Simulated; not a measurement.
**Single-point calculation, with input and output: C**

The run: single-point calculation of C (P6₃/mmc, 8 atoms in the cell). Method and program: DFT r2SCAN, scalar-relativistic, plane waves, PAW, no spin polarisation.

The structure derives from an entry of the Crystallography Open Database. It belongs to a series of runs on one base structure; here: the relaxed cell repeated 2 times. Figures and captions count atoms from 1; the log counts them from 0 in places.

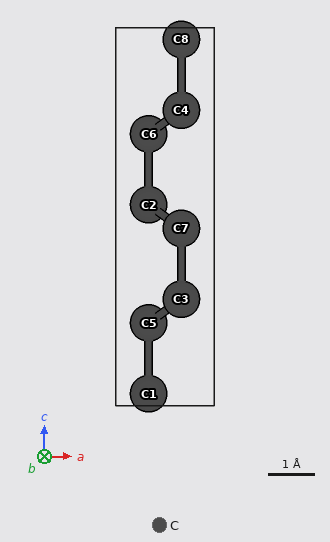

The structure as given in the input (ball-and-stick view of the cell of the calculation, along the b axis; atoms are numbered from 1 in the order of the input). An atom can appear more than once, as a periodic image. Near neighbours in the periodic cell (some may lie outside the picture): C has 4 C at 1.54 to 1.56 Å.

Results in brief

```json
{"quantity": "outcome", "value": "converged"}
{"quantity": "space group (tolerance 0.01 Å)", "value": "P6₃/mmc (194)"}
{"quantity": "electrons treated", "value": "32"}
{"quantity": "free energy", "value": "−2012.2255 eV"}
{"quantity": "Fermi energy", "value": "15.441 eV"}
{"quantity": "gap on the k-point mesh", "value": "3.60 eV"}
{"quantity": "pressure", "value": "0.00 GPa"}
{"quantity": "largest force (length of the vector)", "value": "under 0.001 eV/Å"}
{"quantity": "hardware", "value": "1 thread of Intel Xeon (Granite Rapids), 192 GiB of memory available, shared host"}
{"quantity": "wall time", "value": "4 s"}
{"quantity": "peak memory", "value": "0.46 GiB"}
```

The input
```yaml
crystal:
  lattice:
    - [2.5031934992, 0.0, 0.0]
    - [-1.2515967496, 2.1678291609, 0.0]
    - [0.0, 0.0, 8.3377683233]
  atoms:
    - { symbol: C, position: [0.3333333333, 0.6666666667, 0.0313667635] }
    - { symbol: C, position: [0.3333333333, 0.6666666667, 0.5313667635] }
    - { symbol: C, position: [0.6666666667, 0.3333333333, 0.2813667635] }
    - { symbol: C, position: [0.6666666667, 0.3333333333, 0.7813667635] }
    - { symbol: C, position: [0.3333333333, 0.6666666667, 0.2186332365] }
    - { symbol: C, position: [0.3333333333, 0.6666666667, 0.7186332365] }
    - { symbol: C, position: [0.6666666667, 0.3333333333, 0.4686332365] }
    - { symbol: C, position: [0.6666666667, 0.3333333333, 0.9686332365] }
basis:
  ecutwfc: 500
kpoints:
  mp_grid: { grid: [12, 12, 4] }
hamiltonian:
  xc: r2scan
scf:
  occupations: { method: gaussian, width: 0.05 }
output:
  forces: true
  stress: true
  eigenvalues: true
  write_density: true
  write_potential: true
  elf: true
  volumetric_format: npy
```

Launched with:
```bash
dft run input.yaml --threads 1 --pin off --max-ram 2560MiB --backend cpu --events-out ev --progress --plain --runs-dir out
```

Output
```
Engine: dft, x86_64-unknown-linux-gnu
Pseudopotentials: kind: paw
Pseudopotential: C, paw, valence charge 4, recommended cutoff 500 eV (meta_gga), C.paw
Functional definition: r2SCAN
  parameter k0 = 0.174
  parameter k1 = 0.065
  parameter a1 = 4.9479
  exchange = r2scan_x(k0 = k0, k1 = k1, a1 = a1)
  correlation = r2scan_c
Crystal: 8 atoms, lattice volume = 45.245 Å³
Basis set: ecut = 500 eV, 1165 PW (Γ), exchange–correlation on 80×80×256 points (64 copies of the dense FFT grid, shifted against one another)
Bands: 24, of which v1, the nominal top of the filled ones, is band 16 counted from 1 (15 counted from 0)
Symmetry: 48 space group operations
Space group: P63/mmc (ITA 194), of the structure as read, at distance tolerance 3.6e-5 Å
k-points: 57 of 576
Non-local potential: C, projectors of the file, l = 0: 2, l = 1: 2, l = 2: 1
PAW form: soft (Blöchl's): semilocal exchange-correlation on the pseudo side does not see the compensation charge
PAW frozen core: C, regenerated for the run's functional (the file was generated under x = pbe(κ = 0.804, μ = 0.2195149727645171), c = pbe(β = 0.06672455060314922))
PAW one-centre angular grid: C, 302 points (default); XC on 239 of its mesh's 2573 points in the sphere
Initial density: superposition of atomic densities (neutral atoms: chi_scale 0, normalization atom), corrected by the library's trained network
Initial wavefunctions: pseudopotential atomic-orbital guess
Functional: x = r2scan, c = r2scan; τ floored in thin density (d = 2e-4 eV/Å³)
SCF iter   1: F=—  HF=-2012.000662 eV  |F-HF|=—  |Δ(HF+E_count)|=         —  Δρ=9.94e-3  dr2=1.55e-2  dr2_τ=1.53e0  ethr=1.77e-3  ⟨swp⟩=5.9  Hψ=6812  notcnv=0  defer=18
preconditioner: auto → none  [insulator: Δε(μ)=3.553 eV  Ē_g=17.942 eV  σ=0.050 eV  W_gap=1.00  n_scr=6 (ndim 8)  ℏωp=31.2 eV  f_vac=0.000  D(μ)=0.00/eV (n_scr^D=0)  ε∞_Penn≈4.0]
SCF iter   2: F=—  HF=-2012.225563 eV  |F-HF|=—  |Δ(HF+E_count)|=   2.25e-1  Δρ=5.90e-3  dr2=4.84e-3  dr2_τ=2.63e-4  ethr=4.86e-5  ⟨swp⟩=2.0  Hψ=3057  notcnv=0  defer=135
SCF iter   3: F=—  HF=-2012.225438 eV  |F-HF|=—  |Δ(HF+E_count)|=   1.25e-4  Δρ=1.01e-3  dr2=1.54e-4  dr2_τ=3.49e-5  ethr=1.51e-5  ⟨swp⟩=2.5  Hψ=2199  notcnv=0  defer=135
SCF iter   4: F=—  HF=-2012.225474 eV  |F-HF|=—  |Δ(HF+E_count)|=   3.56e-5  Δρ=1.16e-4  dr2=1.59e-6  dr2_τ=1.86e-7  ethr=4.81e-7  ⟨swp⟩=2.6  Hψ=2240  notcnv=0  defer=135
SCF iter   5: F=—  HF=-2012.225477 eV  |F-HF|=—  |Δ(HF+E_count)|=   3.00e-6  Δρ=2.42e-5  dr2=7.39e-8  dr2_τ=1.15e-8  ethr=4.97e-9  ⟨swp⟩=2.7  Hψ=2228  notcnv=0  defer=135
SCF iter   6: F=-2012.225477 eV  HF=-2012.225477 eV  |F-HF|=2.57e-10  |Δ(HF+E_count)|=   8.73e-8  Δρ=1.73e-6  dr2=4.06e-10  dr2_τ=5.25e-11  ethr=2.31e-10  ⟨swp⟩=11.9  Hψ=9080  notcnv=0
SCF 1 converged in 6 iterations: F = -2012.225477 eV  dr2 = 4.06e-10
  greatest PAW one-centre occupation: 0.659 electrons in one spin orbital (limit 2), on the C atom at site 7 (counted from 0), in its partial waves of l = 0
```

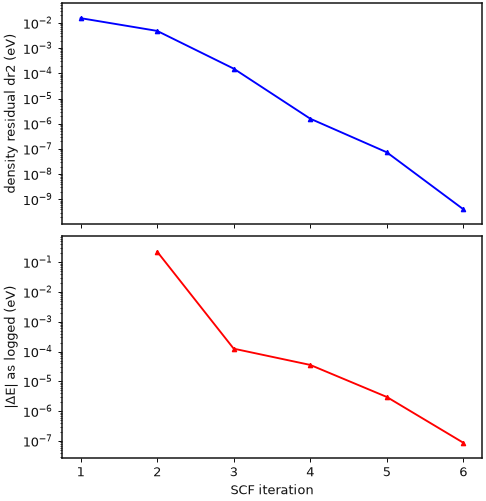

Convergence of the self-consistent field: density residual dr2 and size of the energy change against the SCF iteration. The residual falls at every step.

```
SCF converged after 6 iterations
Free energy (F): -2012.225477 eV
Harris-Foulkes:  -2012.225477 eV  (|F-HF|=2.57e-10)
Internal energy: -2012.225477 eV  (E = F + TS)
E sigma→0 (E₀):  -2012.225477 eV
Fermi energy:    15.440900 eV
--- Per-component energies (eV) ---
  E_band       = 122.231280
  E_kinetic    = 737.564955
  E_local      = -487.452232  (includes V_loc(G=0)·N_el)
  E_nonlocal   = 210.384638
  E_hartree    = 108.315140
  E_xc         = -383.736442
  E_vxc        = -530.284129  (∫ρ·V_xc dr)
  E_paw        = -805.794875  (= ΣΔE_a)
  E_vpaw       = -52.594905  (= ΣTr[D̂ρ^β])
  E_aug_tail   = 0.000034  (compensation charges beyond the density's cutoff)
  E_vtau       = 27.982702  (kinetic-family band-sum trace: ∫τ·v_τ [+ j·A + Jᵃ·Aᵃ] dr)
  E_ewald      = -1391.308505
  E_core_change = -0.198190  (= ΣΔE_core)
  E_smearing   = -0.000000  (= −TS)
  E_closure    = 0.000000  (closes the sum)
  Σ components = -2012.225477   (vs F -2012.225477, Δ=0.00e0)
--- Forces (eV/Å), atoms counted from 1 ---
  atom   1  C      0.00000000    -0.00000000     0.00008717
  atom   2  C      0.00000000    -0.00000000     0.00008717
  atom   3  C      0.00000000     0.00000000     0.00008717
  atom   4  C     -0.00000000     0.00000000     0.00008717
  atom   5  C      0.00000000    -0.00000000    -0.00008717
  atom   6  C      0.00000000    -0.00000000    -0.00008717
  atom   7  C      0.00000000     0.00000000    -0.00008717
  atom   8  C     -0.00000000     0.00000000    -0.00008717
  max |Σ_I F_I| component: 9.25e-17 eV/Å
--- Stress (GPa, compression-positive) ---
        0.009136       0.000000       0.000000
       -0.000000       0.009136       0.000000
        0.000000       0.000000      -0.003841
  P = ⅓ Tr σ = 0.0048 GPa (0.048 kbar)
--- Band table (eV; the first three rows and the last of 57) ---
  k-point 0: bands = ["-9.3943", "-7.6461", "-7.6461", "-3.6520", "-0.7350", "6.1707", "6.1707", "10.3716", "10.3716", "11.6796", "11.6796", "11.6796", "11.6796", "13.1432", "13.6430", "13.6430", "18.8836", "18.8836", "19.2644", "21.2979", "21.2979", "21.2979", "21.2979", "21.7223"]
  k-point 1: bands = ["-9.2839", "-8.4057", "-6.6865", "-4.3606", "0.1635", "3.9724", "8.4212", "10.4595", "10.4595", "11.1343", "11.1343", "12.3074", "12.3074", "12.3678", "13.4424", "13.4424", "19.1023", "19.1023", "19.7209", "20.4391", "20.4391", "21.2821", "21.9518", "22.0965"]
  k-point 2: bands = ["-8.9535", "-8.9535", "-5.5563", "-5.5563", "1.9229", "1.9229", "10.5833", "10.5833", "10.7186", "10.7186", "10.7186", "10.7186", "12.9386", "12.9386", "12.9386", "12.9386", "19.6708", "19.6708", "19.6708", "19.6708", "20.5737", "20.5737", "22.0560", "22.0560"]
  k-point 56: bands = ["-1.5893", "-1.5893", "-1.5893", "-1.5893", "1.7305", "1.7305", "1.7305", "1.7305", "2.4528", "2.4528", "5.3197", "5.3197", "7.7492", "7.7492", "7.7492", "7.7492", "19.0731", "19.0731", "23.3290", "23.3290", "23.3290", "23.3290", "26.9300", "26.9300"]
```

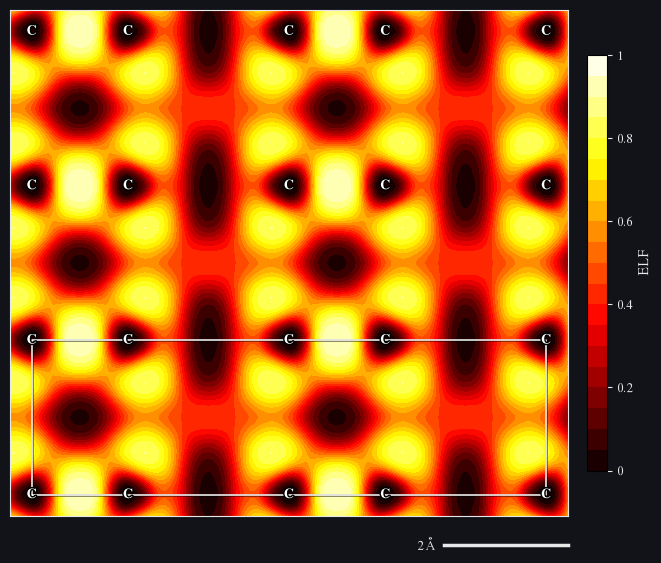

Electron localisation function on the (11̄0) plane of the calculation cell. Atoms in the plane: C. Core electrons are frozen (PAW), so the fields are smoothed inside the atomic spheres.

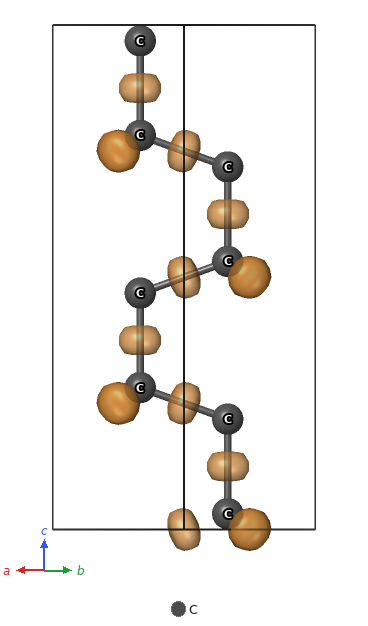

Isosurface of the ELF at 0.85 (orange), seen along [110]. Only the valence region is drawn (cores and ρ < 0.01 e/Å³ removed). Sticks mark near contacts. The outline is the calculation cell. Profiles from the grid: C–C (1.54 Å): the ELF peaks at about 0.95 between the atoms (a shared electron pair).
